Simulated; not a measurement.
## Run report: Ni, single-point calculation

Ni (1 atom in the cell), computed with DFT r2SCAN, scalar-relativistic, plane waves, PAW, spin-polarised.

The structure derives from a Materials Project entry. Figures and captions count atoms from 1; the log counts them from 0 in places.

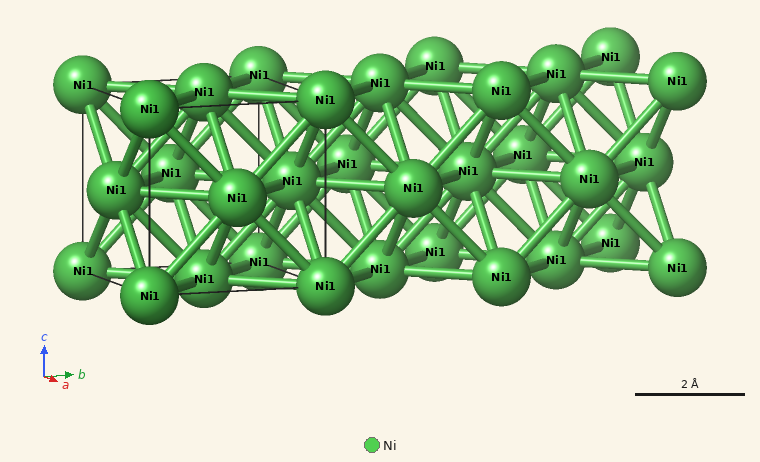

The structure as given in the input (ball-and-stick view of the cell 4 times as large as that of the calculation, set on its symmetry axes, repeated 1 × 3 × 1, seen slightly off an axis; atoms are numbered from 1 in the order of the input). Near neighbours in the crystal (not all of them lie inside the picture): Ni has 12 Ni at 2.46 Å.

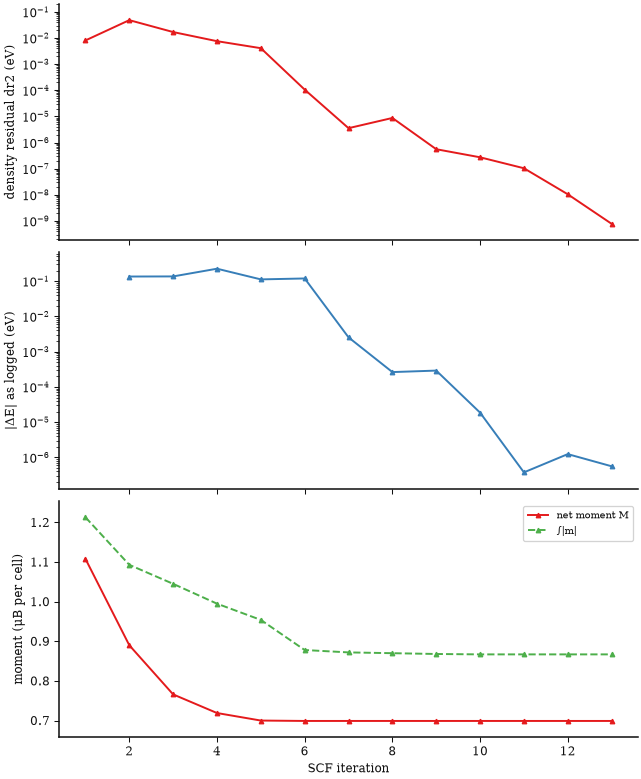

Convergence of the self-consistent field: density residual dr2, size of the energy change and magnetic moment against the SCF iteration. The residual falls unevenly and jumps up by a factor of two or more 2 times on the way down. The net moment goes from 1.1 to 0.7 μB per cell.

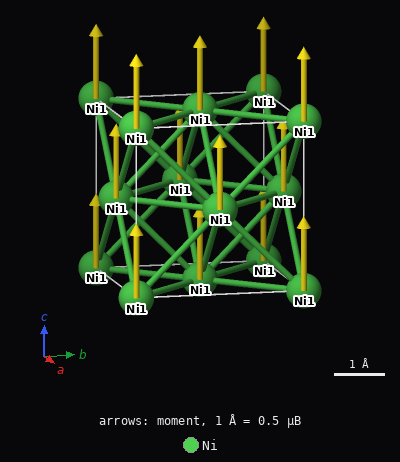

Magnetic moments of the sites as yellow arrows (ball-and-stick view of the cell 4 times as large as that of the calculation, set on its symmetry axes, seen slightly off an axis; atoms are numbered from 1 in the order of the input); small moments hardly show. The run is collinear, so the axis drawn is arbitrary. Site moments: Ni1 (0.77 μB). They are counted near the atoms and needn't add up to the moment of the cell.

The input and output of the run follow.

Input:
```yaml
crystal:
  lattice:
    - [0.0, 1.73757293, 1.73757293]
    - [1.73757293, 0.0, 1.73757293]
    - [1.73757293, 1.73757293, 0.0]
  atoms:
    - { symbol: Ni, position: [0.0, 0.0, 0.0], spin: 2.0 }
basis:
  ecutwfc: 500
kpoints:
  mp_grid: { grid: [8, 8, 8] }
hamiltonian:
  xc: r2scan
scf:
  occupations: { method: gaussian, width: 0.1 }
  lower_state_search: "off"
output:
  forces: true
  stress: true
  eigenvalues: true
  populations: true
magnetization:
  spin_polarized: true
```

Run as:
```bash
dft run input.yaml --threads 8 --pin off --max-ram 20480MiB --backend cpu --events-out ev --progress --plain --runs-dir out
```

What the program printed:
```
Engine: dft, x86_64-unknown-linux-gnu
Pseudopotentials: kind: paw
Pseudopotential: Ni, paw, valence charge 18, recommended cutoff 500 eV (meta_gga), Ni.paw
Functional definition: r2SCAN
  parameter k0 = 0.174
  parameter k1 = 0.065
  parameter a1 = 4.9479
  exchange = r2scan_x(k0 = k0, k1 = k1, a1 = a1)
  correlation = r2scan_c
Crystal: 1 atoms, lattice volume = 10.492 Å³
Basis set: ecut = 500 eV, 283 PW (Γ), exchange–correlation on 72×72×72 points (64 copies of the dense FFT grid, shifted against one another)
Bands: 14, of which v1, the nominal top of the filled ones, is band 9 counted from 1 (8 counted from 0)
Symmetry: 48 space group operations
Space group: Fm-3m (ITA 225), of the structure as read, at distance tolerance 2.2e-5 Å
Magnetic group: BNS 225.116 (UNI 1618), of the structure as read, at distance tolerance 2.2e-5 Å
k-points: 29 of 512
Non-local potential: Ni, projectors of the file, l = 0: 3, l = 1: 2, l = 2: 3, l = 3: 1
PAW form: soft (Blöchl's): semilocal exchange-correlation on the pseudo side does not see the compensation charge
PAW frozen core: Ni, regenerated for the run's functional (the file was generated under x = pbe(κ = 0.804, μ = 0.2195149727645171), c = pbe(β = 0.06672455060314922))
PAW one-centre angular grid: Ni, 590 points (default); XC on 160 Gauss nodes
Initial density: superposition of atomic densities (chi_scale 0.1, normalization cell)
Starting moments: Σ|m| = 2 μB on 1 of 1 site
Initial wavefunctions: pseudopotential atomic-orbital guess
Functional: x = r2scan, c = r2scan; τ floored in thin density (d = 2e-4 eV/Å³)
iter 1 solved again at ethr=4.55e-5 eV; its pass at ethr=3.10e-3 eV (dr2=8.19e-3 eV) is discarded
SCF iter   1: F=-5845.131708 eV  HF=-5844.837693 eV  |F-HF|=2.94e-1  |Δ(HF+E_count)|=         —  Δρ=9.83e-2 (↑9.11e-2 ↓9.83e-2)  dr2=8.08e-3  dr2_τ=1.64e-2  dr2_m=8.52e-1  M=1.108 μB ∫|m|=1.213 μB  β_m=0.67  ethr=4.55e-5  ⟨swp⟩=1.3  Hψ=6083  notcnv=0
Mixer restart at iter 1: flushing history
preconditioner: auto → none  [metal: Δε(μ)=0.031 eV  Ē_g=18.204 eV  σ=0.100 eV  W_gap=0.17  n_scr=0 (ndim 8)  ℏωp=36.3 eV  f_vac=0.000  D(μ)=1.78/eV (n_scr^D=26)]
spin-set hold released at iteration 1 (the charge has settled, or the pull on large starting moments outlasts its swing): the magnetisation degrees of freedom join the quasi-Newton model from the next iteration; the mixer history was flushed
SCF iter   2: F=-5845.208939 eV  HF=-5844.972906 eV  |F-HF|=2.36e-1  |Δ(HF+E_count)|=   1.35e-1  Δρ=7.12e-2 (↑4.39e-2 ↓7.12e-2)  dr2=4.83e-2  dr2_τ=1.86e-3  dr2_m=3.08e-1  M=0.890 μB ∫|m|=1.093 μB  β_m=1.20  ethr=4.49e-5  ⟨swp⟩=2.1  Hψ=1864  notcnv=0  κ⁻¹=1.0e0(r=1)
SCF iter   3: F=-5845.233958 eV  HF=-5844.837106 eV  |F-HF|=3.97e-1  |Δ(HF+E_count)|=   1.36e-1  Δρ=2.21e-2 (↑8.50e-3 ↓2.21e-2)  dr2=1.69e-2  dr2_τ=4.53e-4  dr2_m=1.67e-2  M=0.766 μB ∫|m|=1.045 μB  β_m=1.20  ethr=4.49e-5  ⟨swp⟩=2.9  Hψ=2195  notcnv=0  defer=1  κ⁻¹=1.6e-1(r=2)
SCF iter   4: F=-5845.276111 eV  HF=-5845.061694 eV  |F-HF|=2.14e-1  |Δ(HF+E_count)|=   2.25e-1  Δρ=1.43e-2 (↑5.80e-3 ↓1.43e-2)  dr2=7.57e-3  dr2_τ=7.27e-5  dr2_m=6.37e-3  M=0.719 μB ∫|m|=0.995 μB  β_m=1.20  ethr=4.49e-5  ⟨swp⟩=2.1  Hψ=2096  notcnv=0  defer=19  κ⁻¹=8.8e-4(r=3)
SCF iter   5: F=-5845.286623 eV  HF=-5845.173389 eV  |F-HF|=1.13e-1  |Δ(HF+E_count)|=   1.12e-1  Δρ=9.86e-3 (↑3.72e-3 ↓9.86e-3)  dr2=4.08e-3  dr2_τ=3.25e-5  dr2_m=2.76e-3  M=0.700 μB ∫|m|=0.954 μB  β_m=1.20  ethr=4.21e-5  ⟨swp⟩=2.1  Hψ=1611  notcnv=0  defer=19  κ⁻¹=1.6e-4(r=4)
SCF iter   6: F=-5845.295436 eV  HF=-5845.292563 eV  |F-HF|=2.87e-3  |Δ(HF+E_count)|=   1.19e-1  Δρ=2.44e-3 (↑1.29e-3 ↓2.44e-3)  dr2=1.06e-4  dr2_τ=4.87e-6  dr2_m=3.11e-4  M=0.699 μB ∫|m|=0.878 μB  β_m=1.20  ethr=2.27e-5  ⟨swp⟩=2.1  Hψ=1827  notcnv=0  defer=19  κ⁻¹=2.1e-5(r=5)
SCF iter   7: F=-5845.295631 eV  HF=-5845.295103 eV  |F-HF|=5.29e-4  |Δ(HF+E_count)|=   2.54e-3  Δρ=8.36e-4 (↑8.36e-4 ↓6.60e-4)  dr2=3.55e-6  dr2_τ=1.58e-7  dr2_m=5.14e-5  M=0.699 μB ∫|m|=0.872 μB  β_m=1.20  ethr=5.89e-7  ⟨swp⟩=2.4  Hψ=1717  notcnv=0  defer=19  κ⁻¹=5.8e-6(r=6)
SCF iter   8: F=-5845.295657 eV  HF=-5845.295365 eV  |F-HF|=2.91e-4  |Δ(HF+E_count)|=   2.63e-4  Δρ=2.40e-4 (↑2.11e-4 ↓2.40e-4)  dr2=8.73e-6  dr2_τ=1.05e-7  dr2_m=2.30e-7  M=0.699 μB ∫|m|=0.870 μB  β_m=1.20  ethr=1.97e-8  ⟨swp⟩=2.2  Hψ=1339  notcnv=0  defer=19  κ⁻¹=1.1e-6(r=7)
SCF iter   9: F=-5845.295675 eV  HF=-5845.295656 eV  |F-HF|=1.92e-5  |Δ(HF+E_count)|=   2.90e-4  Δρ=1.45e-4 (↑1.45e-4 ↓6.88e-5)  dr2=5.56e-7  dr2_τ=5.33e-9  dr2_m=9.00e-7  M=0.699 μB ∫|m|=0.868 μB  β_m=1.20  ethr=1.97e-8  ⟨swp⟩=2.4  Hψ=1392  notcnv=0  defer=19  κ⁻¹=1.1e-7(r=8)
SCF iter  10: F=-5845.295676 eV  HF=-5845.295674 eV  |F-HF|=2.27e-6  |Δ(HF+E_count)|=   1.86e-5  Δρ=6.44e-5 (↑1.16e-5 ↓6.44e-5)  dr2=2.73e-7  dr2_τ=7.37e-10  dr2_m=9.67e-8  M=0.699 μB ∫|m|=0.867 μB  β_m=1.20  ethr=3.09e-9  ⟨swp⟩=2.8  Hψ=1478  notcnv=0  defer=19  κ⁻¹=1.5e-8(r=8)
SCF iter  11: F=-5845.295676 eV  HF=-5845.295675 eV  |F-HF|=1.93e-6  |Δ(HF+E_count)|=   3.76e-7  Δρ=5.06e-5 (↑1.30e-5 ↓5.06e-5)  dr2=1.04e-7  dr2_τ=4.04e-10  dr2_m=8.95e-8  M=0.699 μB ∫|m|=0.867 μB  β_m=1.20  ethr=1.52e-9  ⟨swp⟩=1.0  Hψ=782  notcnv=0  defer=19  κ⁻¹=8.6e-9(r=8)
SCF iter  12: F=-5845.295677 eV  HF=-5845.295676 eV  |F-HF|=7.63e-7  |Δ(HF+E_count)|=   1.24e-6  Δρ=2.05e-5 (↑7.74e-6 ↓2.05e-5)  dr2=1.05e-8  dr2_τ=5.30e-11  dr2_m=1.87e-8  M=0.699 μB ∫|m|=0.867 μB  β_m=1.20  ethr=5.56e-10  ⟨swp⟩=6.5  Hψ=3368  notcnv=0  κ⁻¹=1.2e-8(r=8)
SCF iter  13: F=-5845.295677 eV  HF=-5845.295676 eV  |F-HF|=2.31e-7  |Δ(HF+E_count)|=   5.60e-7  Δρ=7.42e-6 (↑3.71e-6 ↓7.42e-6)  dr2=7.78e-10  dr2_τ=6.13e-12  dr2_m=2.92e-9  M=0.699 μB ∫|m|=0.867 μB  ethr=5.83e-11  ⟨swp⟩=4.6  Hψ=2987  notcnv=0
SCF 1 converged in 13 iterations: F = -5845.295677 eV  dr2 = 7.78e-10
  greatest PAW one-centre occupation: 1.001 electrons in one spin orbital (limit 2), on the Ni atom at site 0 (counted from 0), in its partial waves of l = 1
this state was not tested for a lower state beside it, because the mixer in use, unlike msr1, does not test its closes by its own steps (another_mixer; see scf.mixing.algorithm and scf.lower_state_search)
SCF converged after 13 iterations
Magnetization: 0.6992 μB (9.3496 up, 8.6504 down)
Absolute magnetization: 0.8680 μB (∫|ρ↑−ρ↓|, with the PAW one-centre terms)
Spin contamination: 0.0178 ħ² per cell (⟨S²⟩ above its minimum at these occupations)
Per-site moments (μB) at R_I (Å): [(0.766275281664576, 1.0136359213275723)]
Free energy (F): -5845.295677 eV
Harris-Foulkes:  -5845.295676 eV  (|F-HF|=2.31e-7)
Internal energy: -5845.288380 eV  (E = F + TS)
E sigma→0 (E₀):  -5845.292028 eV
Entropy (-TS):   -0.007296 eV (-7.296 meV/atom)
Fermi energy:    18.972488 eV
--- Per-component energies (eV) ---
  E_band       = -296.850025
  E_kinetic    = 282.352640
  E_local      = -3382.962900  (includes V_loc(G=0)·N_el)
  E_nonlocal   = 640.081307
  E_hartree    = 1416.096985
  E_xc         = -78.989883
  E_vxc        = -117.282843  (∫ρ·V_xc dr)
  E_paw        = -1643.910868  (= ΣΔE_a)
  E_vpaw       = -559.934684  (= ΣTr[D̂ρ^β])
  E_aug_tail   = 0.000241  (compensation charges beyond the density's cutoff)
  E_vtau       = 8.700299  (kinetic-family band-sum trace: ∫τ·v_τ [+ j·A + Jᵃ·Aᵃ] dr)
  E_ewald      = -3077.655833
  E_core_change = -0.300069  (= ΣΔE_core)
  E_smearing   = -0.007296  (= −TS)
  E_closure    = 0.000000  (closes the sum)
  Σ components = -5845.295677   (vs F -5845.295677, Δ=0.00e0)
--- Forces (eV/Å), atoms counted from 1 ---
  atom   1  Ni    -0.00000000     0.00000000    -0.00000000
  max |Σ_I F_I| component: 7.40e-32 eV/Å
--- Stress (GPa, compression-positive) ---
        0.117876       0.000000       0.000000
        0.000000       0.117876      -0.000000
        0.000000       0.000000       0.117876
  P = ⅓ Tr σ = 0.1179 GPa (1.179 kbar)
--- Band table (eV; the first three rows and the last of 58) ---
  k-point 0 ↑: bands = ["-88.8537", "-47.6098", "-47.6098", "-47.6098", "9.1634", "15.8981", "15.8981", "15.8981", "17.2627", "17.2627", "43.5213", "48.0080", "48.0080", "48.0080"]
  k-point 1 ↑: bands = ["-88.8478", "-47.6471", "-47.6151", "-47.6151", "9.8058", "15.7477", "16.0281", "16.0281", "17.2157", "17.2157", "40.6566", "44.7670", "46.8332", "46.8332"]
  k-point 2 ↑: bands = ["-88.8336", "-47.7368", "-47.6279", "-47.6279", "11.5228", "15.5783", "16.1662", "16.1662", "17.3071", "17.3071", "34.0471", "43.6899", "45.6653", "45.6653"]
  k-point 28 ↓: bands = ["-87.5039", "-46.5113", "-46.5113", "-46.4356", "15.0015", "16.2286", "16.2286", "17.8920", "19.5194", "27.1585", "27.1585", "29.4428", "31.0286", "50.7593"]
--- Löwdin populations: 1 site ---
  site symbol       q [e]    m [muB]
     0     Ni     17.7749     0.7490
  spilling = 0.012507 (of n_electrons = 18.000000)
```

File populations.tsv:
```
# site	symbol	l	j	q_up	q_dn
# orbitals = lowdin
# n_electrons = 18.000000
# spilling = 0.012507
0	Ni	0_3S	-	0.997694	0.997821
0	Ni	0_4S	-	0.466453	0.492298
0	Ni	1_3P	-	2.999036	2.999004
0	Ni	2_3D	-	4.798763	4.023804
```

Results in brief:

- outcome: converged
- space group (tolerance 0.01 Å): Fm-3m (225)
- electrons treated: 18
- free energy: −5845.2957 eV
- Fermi energy: 18.972 eV
- gap on the k-point mesh: none (metallic)
- net moment of the cell: 0.70 μB
- integrated absolute moment: 0.87 μB
- pressure: 0.12 GPa
- largest force (length of the vector): under 0.001 eV/Å
- hardware: 8 threads of AMD EPYC (Zen 3), 189 GiB of memory available, shared host
- wall time: 2.5 s (CPU time 7.3 s)
- peak memory: 0.33 GiB

The electronic state found may not be the lowest one. The program warns: the state was not tested for a lower one.
